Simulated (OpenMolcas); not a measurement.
**A workflow on H2O2 (hydrogen peroxide)**

Aim: the energy (HF/cc-pVDZ), then the excited states (CASSCF(14,10)/cc-pVDZ), then the excited states (CASPT2(14,10)/cc-pVDZ), then the energy along one coordinate (CASSCF(14,10)/cc-pVDZ), then the energy along one coordinate, then an optimisation with harmonic vibrations, then a single-point energy (DMRG(14,10)/cc-pVDZ) of H2O2 (hydrogen peroxide). 

The calculation is run with OpenMolcas 26.06.

**What is known from experiment.**

Hydrogen peroxide is a twisted chain in which a single O–O bond joins two hydroxyl groups turned out of a common plane. In the gas the O–O bond is 1.4518 ± 0.0006 Å long and the O–H bond 0.962 ± 0.001 Å, with an H–O–O angle of 100.0 ± 0.1° and a dihedral angle of 113.7 ± 0.2° [2]. These are equilibrium parameters, fitted to the rotational constants of HOOH, HOOD and DOOD after coupled-cluster corrections for vibration [2]. They can be compared directly with a computed minimum, though they are not wholly independent of theory.

The measured rotational constants describe the vibrating molecule. For the ground state of HOOH, A, B and C are 301730.35, 26168.41 and 25158.11 MHz, and for DOOD 165084.51, 23328.73 and 22018.50 MHz, all quoted from earlier work [2]. Vibrational averaging places them below the constants of the static equilibrium structure, so a calculation at the minimum should give larger ones.

The two hydroxyl groups can also tunnel through the trans barrier between mirror-image forms, which splits the ground state. In HOOD, studied by submillimetre and far-infrared spectroscopy in a flowing gas of mixed isotopologues at room temperature, the splitting is 173461.54 ± 0.02 MHz [2], or roughly 6 cm⁻¹. The fit includes interaction between the two sublevels and gives each its own constants: A, B and C are 212836.71, 24848.38 and 23397.99 MHz in the lower, and 212665.34, 24812.97 and 23447.92 MHz in the upper, with fit uncertainties below 0.1 MHz [2]. A static calculation has no such splitting; it appears only when the torsional motion is solved on the potential. It also depends strongly on isotope, and in HOOH is roughly twice as large.

The infrared bands belong to H₂O₂ in ices and are doubtful as frequencies of the free molecule. After electron-irradiated water ice had been warmed to 170 K and most of the water had sublimed, the residue showed the asymmetric bend at 1389 cm⁻¹, the symmetric bend at 1454 cm⁻¹ and their combination at 2848 cm⁻¹ [3]. In the crystalline water ice at 12 K the combination band lay at 2851 ± 2 cm⁻¹ and was about 45 cm⁻¹ wide [3]. Hydrogen bonding stiffens the bends, the asymmetric one most, and so puts them well above their gas-phase positions. H₂¹⁸O₂, formed at 10 K in an ice grown from acetylene, ¹⁸O₂ and hydrogen atoms, absorbed at 832 and 1384 cm⁻¹ in reflection–absorption spectra [1]; the lower band is probably the O–O stretch.

Sources

[1] "Formation of complex molecules in translucent clouds: Acetaldehyde, vinyl alcohol, ketene, and ethanol via nonenergetic processing of C2H2 ice" (2020, arXiv:2002.06971)
[2] "Accidental Interaction in the Torsional Spectrum of Singly Deuterated Hydrogen Peroxide HOOD" (2021, arXiv:2105.09186)
[3] "Formation of Hydrogen, Oxygen, and Hydrogen Peroxide in Electron Irradiated Crystalline Water Ice" (2005, arXiv:astro-ph/0511548)

This is context; the session makes no direct comparison.

### Step 1. The system as given

H2O2 has 4 atoms, charge 0, and is taken as a singlet. As SMILES, `OO`. The shape is that of a PBE0-D4/def2-TZVP optimisation.

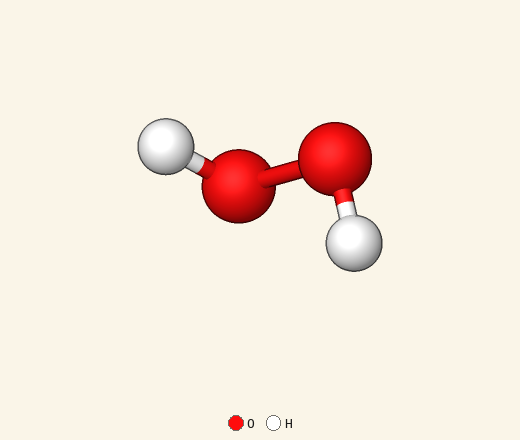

Viewed from a chosen angle; oxygen red, hydrogen white.

### Step 2. The energy at HF/cc-pVDZ (run 1)

mol.xyz reads:

```xyz
4

O     -0.486800    -0.581100     0.030600
O      0.048300     0.728400     0.206900
H      0.186400    -1.117000     0.467400
H      0.252100     0.969800    -0.704900
```

step1.inp reads:

```
&GATEWAY
 Coord=mol.xyz
 Basis=cc-pVDZ
 Group=NoSym

&SEWARD

&SCF
 PrOrbitals=1 1
```

Command:

```console
$ export MOLCAS_MEM=1860
$ pymolcas step1.inp > step1.log
```

Output:

```text
--- Start Module: gateway ---
[...]
--- Stop Module: gateway /rc=_RC_ALL_IS_WELL_ ---
--- Start Module: seward ---
[...]
      Basis functions           38
--- Stop Module: seward /rc=_RC_ALL_IS_WELL_ ---
[...]
--- Start Module: scf ---
[...]
       Convergence after   9 Iterations
[...]
::    Total SCF energy                               -150.7854631419
[...]
      Total spin, S                                     0.0000000000
[...]
      Total electronic charge=   18.000000
      Total            charge=   -0.000000
[...]
      Dipole Moment (debye):
      Origin of the operator (angstrom)=   -0.1933    0.0649    0.1047
                   X=  1.6554E+00               Y= -5.5583E-01               Z= -8.9656E-01           Total=  1.9629E+00
      Quadrupole Moment (debye*angstrom):
[...]
--- Stop Module: scf /rc=_RC_ALL_IS_WELL_ ---
[...]
```

It took 2.4 s on 1 thread of Intel Xeon Platinum 8259CL at 2.50GHz (Skylake/Cascade Lake), shared host; peak memory 0.37 GiB.

### Step 3. The excited states at CASSCF(14,10)/cc-pVDZ (3 states averaged) (run 2)

mol.xyz is that of step 2.

step2.input reads:

```
* H2O2 CASSCF

&GATEWAY
 COORD
 mol.xyz
 BASIS
 cc-pVDZ
 GROUP
 NoSym

&SEWARD

&RASSCF
 FILEORB
 $CurrDir/step1.ScfOrb
 SPIN
 1
 NACTEL
 14 0 0
 INACTIVE
 2
 RAS2
 10
 CIROOT
 3 3 1
 ORBLISTING
 Nothing
```

Command:

```console
$ export MOLCAS_MEM=1860
$ pymolcas step2.input > step2.log
```

Output:

```text
--- Start Module: gateway ---
[...]
--- Stop Module: gateway /rc=_RC_ALL_IS_WELL_ ---
--- Start Module: seward ---
[...]
      Basis functions           38
--- Stop Module: seward /rc=_RC_ALL_IS_WELL_ ---
[...]
--- Start Module: rasscf ---
[...]
      Number of active orbitals                 10
[...]
      Spin quantum number                      0.0
[...]
      Active orbitals                           10
[...]
      Number of CSFs                          4950
[...]
      Number of root(s) required                 3
[...]
      Convergence after 15 iterations
[...]
      printout of CI-coefficients larger than  0.05 for root  1
      energy=    -150.882321
      conf/sym  1111111111     Coeff  Weight
             1  2222222000   0.97045 0.94177
           456  2222022002  -0.15693 0.02463
           727  22ud222ud0  -0.08113 0.00658
[...]
      Natural orbitals and occupation numbers for root  1
      sym 1:   1.998360   1.997065   1.975303   1.976823   1.939121   1.999053   1.998372   0.024761   0.024716   0.066426
      Natural orbitals and occupation numbers for root  2
      sym 1:   1.999053   1.998366   1.974896   1.978844   1.936946   1.934366   1.081057   0.025190   0.025699   1.045584
      Natural orbitals and occupation numbers for root  3
      sym 1:   1.998878   1.997979   1.978557   1.976754   1.919166   1.081593   1.917184   0.024869   0.025719   1.079301
      ************************************************************************************************************************
      *                                                    Final results                                                     *
[...]
::    RASSCF root number  1 Total energy:   -150.88232098
::    RASSCF root number  2 Total energy:   -150.62355392
::    RASSCF root number  3 Total energy:   -150.57679300
[...]
      Total electronic charge=   18.000000
      Total            charge=   -0.000000
[...]
      Dipole Moment (debye):
      Origin of the operator (angstrom)=   -0.1933    0.0649    0.1047
                   X=  1.5875E+00               Y= -5.3301E-01               Z= -8.5981E-01           Total=  1.8824E+00
      Quadrupole Moment (debye*angstrom):
[...]
--- Stop Module: rasscf /rc=_RC_ALL_IS_WELL_ ---
[...]
```

Run time: 13 s. Hardware: 1 thread of Intel Xeon Platinum 8259CL at 2.50GHz (Skylake/Cascade Lake), shared host; peak memory 0.37 GiB.

The roots found:

| excited state | energy (eV) |
| --- | --- |
| 1 | 7.041 |
| 2 | 8.314 |

### Step 4. The excited states at CASPT2(14,10)/cc-pVDZ (ipea shift 0.25 Eh, pt2 variant MS, real shift 0.1 Eh, 3 states averaged) (run 3)

mol.xyz is that of step 3.

step3.input reads:

```
* H2O2 CASPT2

&GATEWAY
  Coord = mol.xyz
  Basis = cc-pVDZ
  Group = NoSym

&SEWARD

&RASSCF
  FileOrb = $CurrDir/step2.RasOrb
  Spin = 1
  Nactel = 14 0 0
  Inactive = 2
  Ras2 = 10
  CIRoot = 3 3 1
  OrbListing = Nothing

&CASPT2
  Multistate = all
  Shift = 0.1
```

Command:

```console
$ export MOLCAS_MEM=1860
$ pymolcas step3.input > step3.log
```

Output:

```text
--- Start Module: gateway ---
[...]
--- Stop Module: gateway /rc=_RC_ALL_IS_WELL_ ---
[...]
      Basis functions           38
[...]
--- Start Module: rasscf ---
[...]
      Number of active orbitals                 10
[...]
      Spin quantum number                      0.0
[...]
      Active orbitals                           10
[...]
      Number of CSFs                          4950
[...]
      Number of root(s) required                 3
[...]
      Convergence after  7 iterations
[...]
      printout of CI-coefficients larger than  0.05 for root  1
      energy=    -150.882321
      conf/sym  1111111111     Coeff  Weight
             1  2222222000  -0.97045 0.94177
           456  2222022002   0.15693 0.02463
           727  22ud222ud0   0.08113 0.00658
[...]
      Natural orbitals and occupation numbers for root  1
      sym 1:   1.998360   1.997065   1.975304   1.976825   1.939121   1.999053   1.998372   0.024759   0.024715   0.066426
      Natural orbitals and occupation numbers for root  2
      sym 1:   1.999053   1.998366   1.974896   1.978844   1.936946   1.934367   1.081052   0.025189   0.025698   1.045589
      Natural orbitals and occupation numbers for root  3
      sym 1:   1.998878   1.997979   1.978560   1.976757   1.919165   1.081594   1.917183   0.024867   0.025717   1.079302
      ************************************************************************************************************************
      *                                                    Final results                                                     *
[...]
::    RASSCF root number  1 Total energy:   -150.88232092
::    RASSCF root number  2 Total energy:   -150.62355453
[...]
      Total electronic charge=   18.000000
      Total            charge=   -0.000000
[...]
      Dipole Moment (debye):
      Origin of the operator (angstrom)=   -0.1933    0.0649    0.1047
                   X=  1.5875E+00               Y= -5.3303E-01               Z= -8.5984E-01           Total=  1.8825E+00
      Quadrupole Moment (debye*angstrom):
[...]
--- Stop Module: rasscf /rc=_RC_ALL_IS_WELL_ ---
[...]
--- Start Module: caspt2 ---
[...]
::    CASPT2 Root  3     Total energy:   -150.88290890
[...]
::    MS-CASPT2 Root  1     Total energy:   -151.17371128
::    MS-CASPT2 Root  2     Total energy:   -150.92947702
::    MS-CASPT2 Root  3     Total energy:   -150.88290890
[...]
--- Stop Module: caspt2 /rc=_RC_ALL_IS_WELL_ ---
[...]
```

It took 25 s on 1 thread of Intel Xeon Platinum 8259CL at 2.50GHz (Skylake/Cascade Lake), shared host; peak memory 0.37 GiB.

The roots found:

| excited state | energy (eV) |
| --- | --- |
| 1 | 6.646 |
| 2 | 7.913 |

### Step 5. The energy along one coordinate at CASSCF(14,10)/cc-pVDZ (run 4)

step4.inp reads:

```
* H2O2 CASSCF
>>> COPY $CurrDir/step2.RasOrb $Project.RasOrb
>>> ForEach K in (1, 2, 3, 4, 5, 6, 7, 8)
&GATEWAY
Coord = $CurrDir/point$K.xyz
Basis = cc-pVDZ
Group = NoSym
&SEWARD
&RASSCF
FileOrb = $Project.RasOrb
Spin = 1
Nactel = 14 0 0
Inactive = 2
Ras2 = 10
OrbListing = Nothing
>>> EndDo
```

Command:

```console
$ export MOLCAS_MEM=1860
$ pymolcas step4.inp > step4.log
```

Output:

```text
[...]
      Basis functions           38
[...]
      Number of active orbitals                 10
[...]
      Spin quantum number                      0.0
[...]
      Active orbitals                           10
[...]
      Number of CSFs                          4950
[...]
      Number of root(s) required                 1
[...]
      Convergence after 11 iterations
[...]
      printout of CI-coefficients larger than  0.05 for root  1
      energy=    -150.891672
      conf/sym  1111111111     Coeff  Weight
             1  2222222000  -0.97193 0.94465
           456  2222022002   0.15852 0.02513
           727  22ud222ud0   0.09546 0.00911
           876  2202222200   0.05181 0.00268
      Natural orbitals and occupation numbers for root  1
      sym 1:   1.998536   1.997401   1.975591   1.977183   1.940485   1.999220   1.998804   0.024479   0.024324   0.063976
      ************************************************************************************************************************
      *                                                    Final results                                                     *
[...]
::    RASSCF root number  1 Total energy:   -150.89167234
[...]
      Convergence after 10 iterations
[...]
      Natural orbitals and occupation numbers for root  1
      sym 1:   1.998462   1.997198   1.966650   1.976411   1.939654   1.999138   1.998713   0.034433   0.024475   0.064868
      ************************************************************************************************************************
      *                                                    Final results                                                     *
[...]
::    RASSCF root number  1 Total energy:   -150.88663872
[...]
      Convergence after  9 iterations
[...]
      Natural orbitals and occupation numbers for root  1
      sym 1:   1.998357   1.989409   1.766986   1.976002   1.932309   1.998886   1.996813   0.243781   0.024741   0.072718
      ************************************************************************************************************************
      *                                                    Final results                                                     *
[...]
::    RASSCF root number  1 Total energy:   -150.80033467
[...]
      Convergence after  9 iterations
[...]
::    RASSCF root number  1 Total energy:   -150.78105148
[...]
      Convergence after 10 iterations
[...]
::    RASSCF root number  1 Total energy:   -150.77264534
[...]
      Convergence after 11 iterations
[...]
::    RASSCF root number  1 Total energy:   -150.77043987
[...]
      Total electronic charge=   18.000000
      Total            charge=   -0.000000
[...]
```

Wall time 36 s (1 thread of Intel Xeon Platinum 8259CL at 2.50GHz (Skylake/Cascade Lake), shared host); peak memory 0.37 GiB.

The scan, from its lowest point:

| H3–O1 (Å) | energy (kJ/mol) |
| --- | --- |
| 0.965 | 0.0 |
| 1.061 | 13.2 |
| 1.206 | 70.3 |
| 1.399 | 157.8 |
| 1.640 | 239.8 |
| 1.930 | 290.4 |
| 2.316 | 312.5 |
| 2.895 | 318.3 |

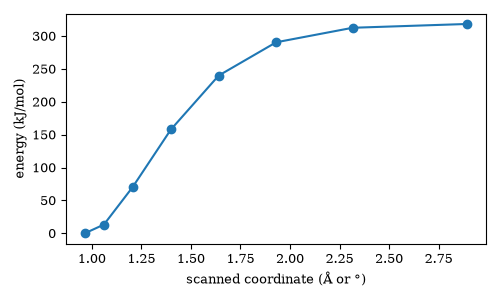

Energy along the scan.

(Part 1 of 2 ends here.)
